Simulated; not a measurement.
## From J_ij to an ordering temperature, by hand: MnO2

Given the computed couplings of MnO2, work out by hand what they imply, and check the program's own numbers.

Method: LDA with U = 4 eV on Mn d; plane-wave spin-polarised DFT, collinear, default PAW files, exchange couplings from one run's states.

**1. The structure**

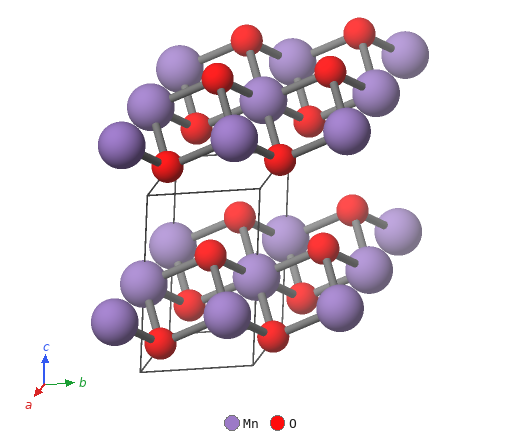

Start, viewed slightly off an axis; manganese light purple, oxygen red. 2×2×2 cells are drawn. Some periodic images of atoms are drawn too.

As a file:

```cif
data_structure
_symmetry_space_group_name_H-M 'P 1'
_symmetry_Int_Tables_number 1
_cell_length_a 2.8566
_cell_length_b 2.8566
_cell_length_c 4.6014
_cell_angle_alpha 90.000
_cell_angle_beta 90.000
_cell_angle_gamma 120.000
_cell_volume 32.52
loop_
_atom_site_label
_atom_site_type_symbol
_atom_site_fract_x
_atom_site_fract_y
_atom_site_fract_z
_atom_site_occupancy
Mn1 Mn 0.00000 0.00000 0.50000 1
O2 O 0.66667 0.33333 0.29371 1
O3 O 0.33333 0.66667 0.70629 1
```

**2. The couplings**

Input file input.yaml:

```yaml
crystal:
  lattice:
    - [2.8565781804, 0.0, 0.0]
    - [-1.4282890902, 2.4738692722, 0.0]
    - [0.0, 0.0, 4.6013740589]
  atoms:
    - { symbol: Mn, position: [0.0, 0.0, 0.5], spin: 2.7 }
    - { symbol: O, position: [0.66666667, 0.33333333, 0.29370743] }
    - { symbol: O, position: [0.33333333, 0.66666667, 0.70629257] }
magnetization:
  spin_polarized: true
kpoints:
  mp_grid: { grid: [12, 12, 8] }
  band_path:
    path:
      - [0.0, 0.0, 0.0]
      - [0.5, 0.0, 0.0]
      - [0.3333333333, 0.3333333333, 0.0]
      - [0.0, 0.0, 0.0]
      - [0.0, 0.0, 0.5]
      - [0.5, 0.0, 0.5]
      - [0.3333333333, 0.3333333333, 0.5]
    npoints: 11
hamiltonian:
  xc: lda
  hubbard:
    sites: [{ species: Mn, l: d, u_eff: 4.0, starting_ns: occupation_matrices }]
scf:
  occupations: { method: fermi_dirac, width: 0.02 }
  lower_state_search: "off"
output:
  write_bands: true
  eigenstates:
    nscf_kmesh: { grid: [14, 14, 8] }
    top_band: c28
    exchange_couplings: { magnetic: [{ species: Mn }] }
checkpoint:
  read: ground.run
```

Command:

```
$ dft run input.yaml --threads 2 --pin off --max-ram 5120MiB --backend cpu --events-out ev --progress --plain --runs-dir out
```

Numbers of over 12 decimals in the logs are rounded to 6 here.

Output:

```text
[...]
k-point 1 ↑: bands = [... 10 lower, 3.3454, 6.0790, 6.3273, 6.3273, 6.6915, 10.2080, 10.2080, 14.7543, ... 1 higher]
  k-point 2 ↑: bands = [... 10 lower, 3.3431, 5.7165, 6.3112, 6.3112, 6.7500, 10.2272, 10.2272, 15.2946, ... 1 higher]
  k-point 130 ↓: bands = [... 10 lower, 5.0476, 5.0476, 10.0239, 10.5259, 10.5259, 11.7929, 11.7929, 20.0173, ... 1 higher]
Occupation matrices written to <dir>
[key lines of the parts left out:]
SCF converged after 14 iterations
Magnetization: 3.0000 μB (15.0000 up, 12.0000 down)
Free energy (F): -4948.802252 eV
Fermi energy:    7.911291 eV
```

It took 7.7 min on 2 threads of Arm Neoverse V2, shared host; peak memory 1.3 GiB; 15 min of CPU time.

This run about the ferromagnetic state, at constrained moments, gave the couplings below. The convention is E = −Σ J_ij e_i·e_j over ordered pairs of unit vectors, so every pair counts twice and J > 0 favours parallel moments. The Mn atoms that carry the moments see the same couplings, so one of them stands for all; s is +1 for neighbours whose moment is parallel in this state and −1 for opposed ones.

| distance (Å) | neighbours z | s | J (meV) |
| --- | --- | --- | --- |
| 2.86 | 6 | +1 | 7.36 |
| 4.60 | 2 | +1 | 0.0166 |
| 4.95 | 6 | +1 | 0.129 |
| 5.42 | 12 | +1 | 0.0363 |
| 5.71 | 6 | +1 | -0.744 |

Shells beyond 5.71 Å are left out: from this cut on the running sum stays, over the next shells, within 2.5 % of the sum out to 11.4 Å, so closeness to the program's value is partly built in; the exercise shows the formula.

**3. Mean-field temperature**

Replace the neighbours of one spin by their thermal mean, ⟨e_j⟩ = s_j m ẑ. Since each pair enters the energy twice, the spin feels E = −h e_z with h = 2 J₀ m and J₀ = Σ z s J. A classical unit vector in this field has m = L(h/k_BT), and the Langevin function starts as L(x) ≈ x/3. A solution with m ≠ 0 first appears where 2 J₀/(3 k_BT) = 1.

| distance (Å) | z × s × J | term (meV) | running J₀ (meV) | 2 J₀/3k_B (K) |
| --- | --- | --- | --- | --- |
| 2.86 | 6 × (+1) × (7.36) | 44.2 | 44.2 | 342 |
| 4.60 | 2 × (+1) × (0.0166) | 0.0332 | 44.2 | 342 |
| 4.95 | 6 × (+1) × (0.129) | 0.774 | 45.0 | 348 |
| 5.42 | 12 × (+1) × (0.0363) | 0.436 | 45.4 | 351 |
| 5.71 | 6 × (+1) × (-0.744) | -4.46 | 40.9 | 317 |

With k_B = 0.08617 meV/K: T = 2 × 40.94 / (3 × 0.08617) = 317 K. The program, summing all shells, gives 318 K.

**4. Spin waves**

A small precession e_i ∝ exp(iq·R_i) about the ferromagnet obeys ħω(q) = (2g/μ)[J(0) − J(q)], without damping, with g = 2, μ = 3.000 the moment in Bohr magnetons that a rotation carries, and J(q) = Σ J cos(q·R). At the point M, q = (0.500, 0.000, 0.000) in fractions of the reciprocal vectors:

| distance (Å) | z | Σ cos(q·R) | (z − Σ cos) × J (meV) |
| --- | --- | --- | --- |
| 2.86 | 6 | -2.00 | 58.9 |
| 4.60 | 2 | 2.00 | 0 |
| 4.95 | 6 | -2.00 | 1.03 |
| 5.42 | 12 | -4.00 | 0.581 |
| 5.71 | 6 | 6.00 | 0 |

The sum is 60.5 meV, so ħω = 4 × 60.49 / 3.000 = 80.7 meV. The program's branch has 80.9 meV there.

**5. Spin-wave stiffness**

For small q, 1 − cos(q·R) ≈ (q·R)²/2, and the mean over directions gives q²R²/6. So ħω = D q² with D = (4/μ) Σ z J R²/6 = 54.9 meV Å² from the listed shells; the program's fit gives 56.1 meV Å². The two agree.

**6. Energies of other orders**

The energy of a collinear order is −Σ z s J a spin, with the signs s of that order. Summed by program over every pair out to 11.4 Å, against the free energies of self-consistent runs at a smearing of 0.02 eV (meV a magnetic atom, above «ferro +»; q in fractions of the reciprocal vectors of the smallest cell):

| typed order | from the couplings | self-consistent | largest moment (μB) |
| --- | --- | --- | --- |
| antiferro q=(0,0,1/2) +− | 1.12 | 1.10 | 2.75 |
| antiferro q=(0,1/2,1/2) +− | 60.4 | 62.4 | 2.65 |
| antiferro q=(0,1/2,0) +− | 60.7 | 62.6 | 2.65 |

**7. What came out**

```yaml
j0_from_the_table: 40.9 meV
mean_field_temperature_by_hand: 317 K
mean_field_temperature_of_the_program: 318 K
magnon_at_m_by_hand_and_by_the_program: 80.7 and 80.9 meV
spin_wave_stiffness_by_hand_and_by_the_program: 54.9 and 56.1 meV Å²
```

**Reading.** The table gives J₀ = 40.9 meV and a mean-field temperature of 317 K, 0.30 % from the program's value. Summed by distance, the neighbours at 2.86 Å support the order most, with 44.2 meV. The negative terms, 1 of 5, work against the order and lower J₀ by 4.46 meV together. The couplings miss the energies of the other orders by up to 3 %; leaving out the last 1 Å of pairs moves the sums by up to 0.0102 meV. Fluctuations lower the estimate: 132 K by Tyablikov, against 318 K in mean field.

**Limits.** In sibling runs with other settings (the Hubbard U; 0 of 3 at rigid moments) this order has 209 K in mean field; it is not, or not firmly, in 2 (U = 0 and U = 1.6 eV on Mn d). This exercise is set only for crystals whose listed pairs give the program's mean-field value within 4 %, so that agreement is no test of the method. Temperatures are for classical spins of fixed length. The cell is a computed entry of a database, at its computed volume; whether it is the phase that this substance takes at low temperature was not checked, so the results belong to this structure alone. Left out of this account: 2 Monte Carlo runs that failed a check (kept pairs that miss the full mean field or do not join the spins in all directions, a cold end out of equilibrium, or a doubtful anisotropy). The program's own search for lower states was off in the run that this rests on.

[Logs and program files are shortened in this print: banners, set-up blocks, solver, clock and traceback lines can be left out without a mark of their own.]

[Logs are printed without paths, hosts, clocks, repeated set-up lines and the standing remarks that a program may print on its own settings, such as how far it seeks lower states.]

[Hosts, paths, dates, database ids (printed as entryN), source tags and the programs' standing remarks are cut or masked in the printed files.]

[Where a cell is said to come from a database of computed structures, the database is the Materials Project.]
